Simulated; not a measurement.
# HfN: biaxial against axial strain, part 2 of 3

Aim: for HfN, map the energy over biaxial and axial strain.

DFT PBE, scalar-relativistic, plane waves, PAW. Earlier steps stand in the parts before.

### 12 Point p = -0.050, q = -0.025

Input file input.yaml:

```yaml
crystal:
  lattice:
    - [0.0, 2.14605, 2.202525]
    - [2.14605, 0.0, 2.202525]
    - [2.14605, 2.14605, 0.0]
  atoms:
    - { symbol: Hf, position: [0.0, 0.0, 0.0] }
    - { symbol: "N", position: [0.5, 0.5, 0.5] }
basis:
  ecutwfc: 420
kpoints:
  mp_grid: { grid: [18, 18, 18] }
hamiltonian:
  xc: pbe
scf:
  occupations: { method: gaussian, width: 0.15 }
output:
  forces: true
  stress: true
  eigenvalues: true
```

Launch:

```console
> dft run input.yaml --threads 1 --pin off --max-ram 2560MiB --backend cpu --events-out ev --progress --plain --runs-dir out
```

What it wrote, shortened:

```text
[...]
SCF converged after 6 iterations
Free energy (F): -16108.195514 eV
[...]
E sigma→0 (E₀):  -16108.192507 eV
Entropy (-TS):   -0.006015 eV (-3.007 meV/atom)
Fermi energy:    27.192269 eV
[...]
--- Forces (eV/Å), atoms counted from 1 ---
  atom   1  Hf    -0.00000000     0.00000000     0.00000000
  atom   2  N      0.00000000     0.00000000     0.00000000
[...]
--- Stress (GPa, compression-positive) ---
       61.086378       0.000000       0.000000
        0.000000      61.086378      -0.000000
        0.000000       0.000000      39.182238
  P = ⅓ Tr σ = 53.7850 GPa (537.850 kbar)
--- Band table (eV; the first three rows and the last of 480) ---
  k-point 0: bands = ["-35.2011", "-3.5321", "-3.5187", "-3.5187", "8.8987", "14.8888", "14.9001", "14.9001", "14.9618", "15.1108", "15.1143", "15.1143", "24.0287", "24.2208", "24.2208", "26.4859", "26.8249", "26.8249", "28.9665", "29.6520"]
[...]
```

Wall time 21 s (1 thread of Intel Xeon at 2.50GHz (Skylake/Cascade Lake), shared host); peak memory 0.47 GiB.

### 13 Point p = -0.050, q = 0.025

Edit input.yaml of step 12 so:

```diff
@@ -2,4 +2,4 @@
   lattice:
-    - [0.0, 2.14605, 2.202525]
-    - [2.14605, 0.0, 2.202525]
+    - [0.0, 2.14605, 2.315475]
+    - [2.14605, 0.0, 2.315475]
     - [2.14605, 2.14605, 0.0]
```

Launch:

```console
> dft run input.yaml --threads 1 --pin off --max-ram 2560MiB --backend cpu --events-out ev --progress --plain --runs-dir out
```

What it wrote, shortened:

```text
[...]
SCF converged after 6 iterations
Free energy (F): -16108.320069 eV
[...]
E sigma→0 (E₀):  -16108.317111 eV
Entropy (-TS):   -0.005915 eV (-2.958 meV/atom)
Fermi energy:    25.899717 eV
[...]
--- Forces (eV/Å), atoms counted from 1 ---
  atom   1  Hf     0.00000000     0.00000000     0.00000000
  atom   2  N     -0.00000000    -0.00000000     0.00000000
[...]
--- Stress (GPa, compression-positive) ---
       52.629364       0.000000      -0.000000
        0.000000      52.629364      -0.000000
       -0.000000      -0.000000       2.690222
  P = ⅓ Tr σ = 35.9830 GPa (359.830 kbar)
--- Band table (eV; the first three rows and the last of 480) ---
  k-point 0: bands = ["-36.6415", "-5.0633", "-4.9858", "-4.9858", "7.8476", "13.4215", "13.4533", "13.4533", "13.4976", "13.6205", "13.6289", "13.6289", "22.5700", "23.0188", "23.0188", "24.8320", "25.7846", "25.7846", "26.3530", "28.6024"]
[...]
```

Run time: 20 s. Hardware: 1 thread of Intel Xeon at 2.50GHz (Skylake/Cascade Lake), shared host; peak memory 0.48 GiB.

### 14 Point p = -0.025, q = -0.050

Edit input.yaml of step 13 so:

```diff
@@ -2,5 +2,5 @@
   lattice:
-    - [0.0, 2.14605, 2.315475]
-    - [2.14605, 0.0, 2.315475]
-    - [2.14605, 2.14605, 0.0]
+    - [0.0, 2.202525, 2.14605]
+    - [2.202525, 0.0, 2.14605]
+    - [2.202525, 2.202525, 0.0]
   atoms:
```

Launch:

```console
> dft run input.yaml --threads 1 --pin off --max-ram 2560MiB --backend cpu --events-out ev --progress --plain --runs-dir out
```

What it wrote, shortened:

```text
[...]
SCF converged after 6 iterations
Free energy (F): -16108.353900 eV
[...]
E sigma→0 (E₀):  -16108.350915 eV
Entropy (-TS):   -0.005970 eV (-2.985 meV/atom)
Fermi energy:    26.491595 eV
[...]
--- Forces (eV/Å), atoms counted from 1 ---
  atom   1  Hf    -0.00000000     0.00000000     0.00000000
  atom   2  N      0.00000000     0.00000000     0.00000000
[...]
--- Stress (GPa, compression-positive) ---
       35.083343       0.000000       0.000000
        0.000000      35.083343       0.000000
        0.000000       0.000000      56.020762
  P = ⅓ Tr σ = 42.0625 GPa (420.625 kbar)
--- Band table (eV; the first three rows and the last of 480) ---
  k-point 0: bands = ["-35.9642", "-4.3114", "-4.3114", "-4.3022", "8.3533", "14.1209", "14.1209", "14.1325", "14.1820", "14.3201", "14.3201", "14.3236", "23.4087", "23.4087", "23.6002", "25.9336", "25.9336", "26.2574", "28.4552", "28.4943"]
[...]
```

Run time: 19 s. Hardware: 1 thread of Intel Xeon at 2.50GHz (Skylake/Cascade Lake), shared host; peak memory 0.47 GiB.

### 15 At p = -0.025, q = 0.000

Edit input.yaml of step 14 so:

```diff
@@ -2,4 +2,4 @@
   lattice:
-    - [0.0, 2.202525, 2.14605]
-    - [2.202525, 0.0, 2.14605]
+    - [0.0, 2.202525, 2.259]
+    - [2.202525, 0.0, 2.259]
     - [2.202525, 2.202525, 0.0]
```

Launch:

```console
> dft run input.yaml --threads 1 --pin off --max-ram 2560MiB --backend cpu --events-out ev --progress --plain --runs-dir out
```

What it wrote, shortened:

```text
[...]
SCF converged after 6 iterations
Free energy (F): -16108.571999 eV
[...]
E sigma→0 (E₀):  -16108.568718 eV
Entropy (-TS):   -0.006563 eV (-3.282 meV/atom)
Fermi energy:    25.165075 eV
[...]
--- Forces (eV/Å), atoms counted from 1 ---
  atom   1  Hf     0.00000000     0.00000000     0.00000000
  atom   2  N     -0.00000000    -0.00000000     0.00000000
[...]
--- Stress (GPa, compression-positive) ---
       27.124019       0.000000      -0.000000
        0.000000      27.124019      -0.000000
       -0.000000      -0.000000      11.741333
  P = ⅓ Tr σ = 21.9965 GPa (219.965 kbar)
--- Band table (eV; the first three rows and the last of 480) ---
  k-point 0: bands = ["-37.4366", "-5.8309", "-5.8082", "-5.8082", "7.3224", "12.6302", "12.6413", "12.6413", "12.6814", "12.7975", "12.8002", "12.8002", "22.0742", "22.2196", "22.2196", "24.5525", "24.8558", "24.8558", "26.6868", "27.4231"]
[...]
```

It took 21 s on 1 thread of Intel Xeon at 2.50GHz (Skylake/Cascade Lake), shared host; peak memory 0.48 GiB.

### 16 At p = -0.025, q = 0.050

Edit input.yaml of step 15 so:

```diff
@@ -2,4 +2,4 @@
   lattice:
-    - [0.0, 2.202525, 2.259]
-    - [2.202525, 0.0, 2.259]
+    - [0.0, 2.202525, 2.37195]
+    - [2.202525, 0.0, 2.37195]
     - [2.202525, 2.202525, 0.0]
@@ -20 +20,5 @@
   eigenvalues: true
+  write_density: true
+  write_potential: true
+  elf: true
+  volumetric_format: npy
```

Launch:

```console
> dft run input.yaml --threads 1 --pin off --max-ram 2560MiB --backend cpu --events-out ev --progress --plain --runs-dir out
```

What it wrote, shortened:

```text
[...]
SCF converged after 6 iterations
Free energy (F): -16108.556903 eV
[...]
E sigma→0 (E₀):  -16108.553663 eV
Entropy (-TS):   -0.006481 eV (-3.241 meV/atom)
Fermi energy:    23.977088 eV
[...]
--- Forces (eV/Å), atoms counted from 1 ---
  atom   1  Hf     0.00000000     0.00000000    -0.00000000
  atom   2  N      0.00000000    -0.00000000    -0.00000000
[...]
--- Stress (GPa, compression-positive) ---
       20.774404       0.000000      -0.000000
        0.000000      20.774404      -0.000000
       -0.000000      -0.000000     -13.541046
  P = ⅓ Tr σ = 9.3359 GPa (93.359 kbar)
--- Band table (eV; the first three rows and the last of 480) ---
  k-point 0: bands = ["-38.7749", "-7.2489", "-7.1553", "-7.1553", "6.3791", "11.2682", "11.2993", "11.2993", "11.3265", "11.4226", "11.4299", "11.4299", "20.7737", "21.1135", "21.1135", "23.0373", "23.8907", "23.8907", "24.2385", "26.4486"]
[...]
```

Wall time 30 s (1 thread of Intel Xeon at 2.50GHz (Skylake/Cascade Lake), shared host); peak memory 0.48 GiB.

The maps below are laid out on this run's own conventional cell (a, b, c = 3.115, 3.115, 4.744 Å).

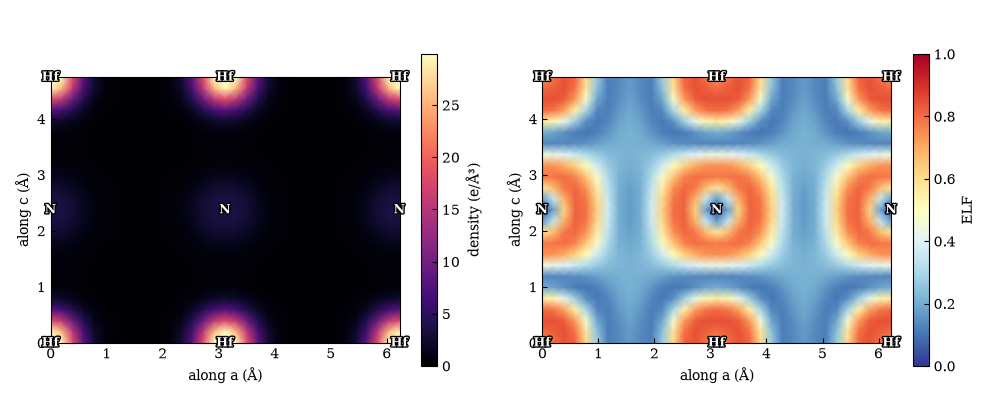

Density (left) and ELF (right) in a lattice plane of the grid's cell (edges 3.11 and 4.74 Å, at 0.000 of the third edge), which holds Hf and N. Only atoms in the plane are labelled; the density scale stops at 29.90 e/Å³. Both are smooth fields of the valence electrons: close to the nuclei they are not physical.

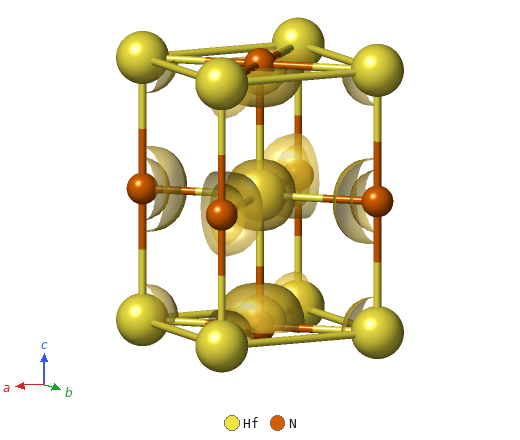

Surface of ELF = 0.76, drawn in one cell.

Outside the cores ELF peaks at 0.82 in the shell around N, 0.6 Å from N.

### 17 At p = 0.000, q = -0.025

Input file input.yaml:

```yaml
crystal:
  lattice:
    - [0.0, 2.259, 2.202525]
    - [2.259, 0.0, 2.202525]
    - [2.259, 2.259, 0.0]
  atoms:
    - { symbol: Hf, position: [0.0, 0.0, 0.0] }
    - { symbol: "N", position: [0.5, 0.5, 0.5] }
basis:
  ecutwfc: 420
kpoints:
  mp_grid: { grid: [18, 18, 18] }
hamiltonian:
  xc: pbe
scf:
  occupations: { method: gaussian, width: 0.15 }
output:
  forces: true
  stress: true
  eigenvalues: true
```

Launch:

```console
> dft run input.yaml --threads 1 --pin off --max-ram 2560MiB --backend cpu --events-out ev --progress --plain --runs-dir out
```

What it wrote, shortened:

```text
[...]
SCF converged after 6 iterations
Free energy (F): -16108.633229 eV
[...]
E sigma→0 (E₀):  -16108.629925 eV
Entropy (-TS):   -0.006608 eV (-3.304 meV/atom)
Fermi energy:    24.523617 eV
[...]
--- Forces (eV/Å), atoms counted from 1 ---
  atom   1  Hf    -0.00000000     0.00000000     0.00000000
  atom   2  N      0.00000000     0.00000000     0.00000000
[...]
--- Stress (GPa, compression-positive) ---
        8.634934       0.000000       0.000000
        0.000000       8.634934       0.000000
        0.000000       0.000000      23.267767
  P = ⅓ Tr σ = 13.5125 GPa (135.125 kbar)
--- Band table (eV; the first three rows and the last of 480) ---
  k-point 0: bands = ["-38.1467", "-6.5466", "-6.5466", "-6.5269", "6.8356", "11.9173", "11.9173", "11.9289", "11.9593", "12.0670", "12.0670", "12.0694", "21.5040", "21.5040", "21.6484", "24.0408", "24.0408", "24.3302", "26.1195", "26.3345"]
[...]
```

Wall time 21 s (1 thread of Intel Xeon at 2.50GHz (Skylake/Cascade Lake), shared host); peak memory 0.49 GiB.

### 18 At p = 0.000, q = 0.025

Edit input.yaml of step 17 so:

```diff
@@ -2,4 +2,4 @@
   lattice:
-    - [0.0, 2.259, 2.202525]
-    - [2.259, 0.0, 2.202525]
+    - [0.0, 2.259, 2.315475]
+    - [2.259, 0.0, 2.315475]
     - [2.259, 2.259, 0.0]
```

Launch:

```console
> dft run input.yaml --threads 1 --pin off --max-ram 2560MiB --backend cpu --events-out ev --progress --plain --runs-dir out
```

What it wrote, shortened:

```text
[...]
SCF converged after 6 iterations
Free energy (F): -16108.677712 eV
[...]
E sigma→0 (E₀):  -16108.674113 eV
Entropy (-TS):   -0.007197 eV (-3.598 meV/atom)
Fermi energy:    23.304555 eV
[...]
--- Forces (eV/Å), atoms counted from 1 ---
  atom   1  Hf    -0.00000000     0.00000000    -0.00000000
  atom   2  N      0.00000000     0.00000000     0.00000000
[...]
--- Stress (GPa, compression-positive) ---
        2.576742       0.000000       0.000000
        0.000000       2.576742       0.000000
        0.000000       0.000000      -7.909843
  P = ⅓ Tr σ = -0.9188 GPa (-9.188 kbar)
--- Band table (eV; the first three rows and the last of 480) ---
  k-point 0: bands = ["-39.5162", "-7.9511", "-7.9221", "-7.9221", "5.9130", "10.5330", "10.5441", "10.5441", "10.5694", "10.6600", "10.6621", "10.6621", "20.3002", "20.4102", "20.4102", "22.7698", "23.0412", "23.0412", "24.4747", "25.3741"]
[...]
```

It took 23 s on 1 thread of Intel Xeon at 2.50GHz (Skylake/Cascade Lake), shared host; peak memory 0.5 GiB.

### 19 p = 0.025, q = -0.050

Edit input.yaml of step 18 so:

```diff
@@ -2,5 +2,5 @@
   lattice:
-    - [0.0, 2.259, 2.315475]
-    - [2.259, 0.0, 2.315475]
-    - [2.259, 2.259, 0.0]
+    - [0.0, 2.315475, 2.14605]
+    - [2.315475, 0.0, 2.14605]
+    - [2.315475, 2.315475, 0.0]
   atoms:
@@ -20 +20,5 @@
   eigenvalues: true
+  write_density: true
+  write_potential: true
+  elf: true
+  volumetric_format: npy
```

Launch:

```console
> dft run input.yaml --threads 1 --pin off --max-ram 2560MiB --backend cpu --events-out ev --progress --plain --runs-dir out
```

What it wrote, shortened:

```text
Warning: RAYON_NUM_THREADS=1 ignored (pool sized by the plan → 1); use --threads N
[...]
[... 4 set-up lines as earlier in the session ...]
[...]
Crystal: 2 atoms, lattice volume = 23.012 Å³
[...]
--- Stress (GPa, compression-positive) ---
       -5.030106       0.000000      -0.000000
        0.000000      -5.030106      -0.000000
       -0.000000      -0.000000      39.531645
  P = ⅓ Tr σ = 9.8238 GPa (98.238 kbar)
--- Band table (eV; the first three rows and the last of 480) ---
  k-point 0: bands = ["-38.7704", "-7.2011", "-7.2011", "-7.1524", "6.3794", "11.2812", "11.2812", "11.3180", "11.3315", "11.4294", "11.4294", "11.4362", "20.8603", "20.8603", "21.3003", "23.3352", "23.3352", "24.1643", "24.6216", "25.3323"]
[...]
```

Wall time 30 s (1 thread of Intel Xeon at 2.50GHz (Skylake/Cascade Lake), shared host); peak memory 0.48 GiB.

The maps below are laid out on this run's own conventional cell (a, b, c = 3.275, 3.275, 4.292 Å).

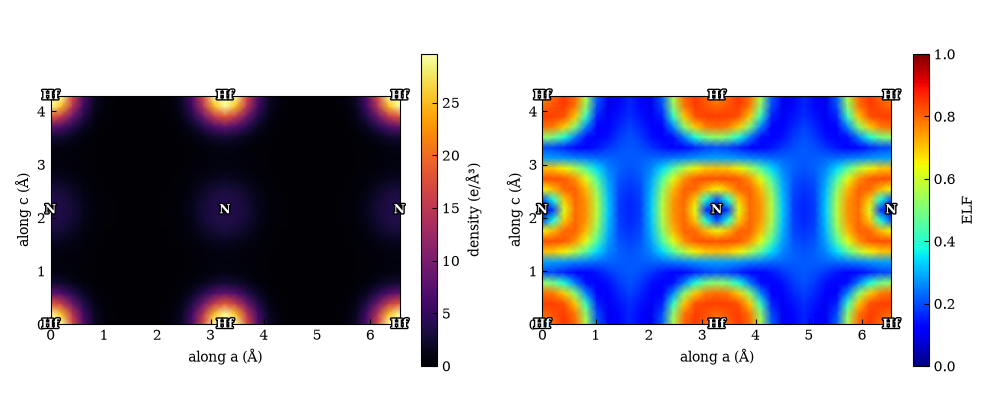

Density (left) and ELF (right) in a lattice plane of the grid's cell (edges 3.27 and 4.29 Å, at 0.000 of the third edge), which holds Hf and N. Only atoms in the plane are labelled; the density scale stops at 29.61 e/Å³. Both are smooth fields of the valence electrons: close to the nuclei they are not physical.

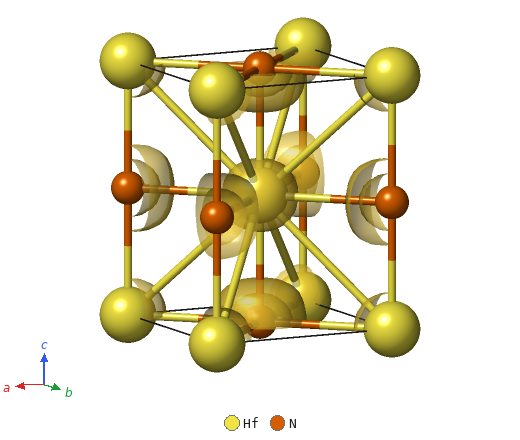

Surface of ELF = 0.77, drawn in one cell.

Outside the cores ELF peaks at 0.83 in the shell around N, 0.6 Å from N.

(Continued in part 3 of 3.)
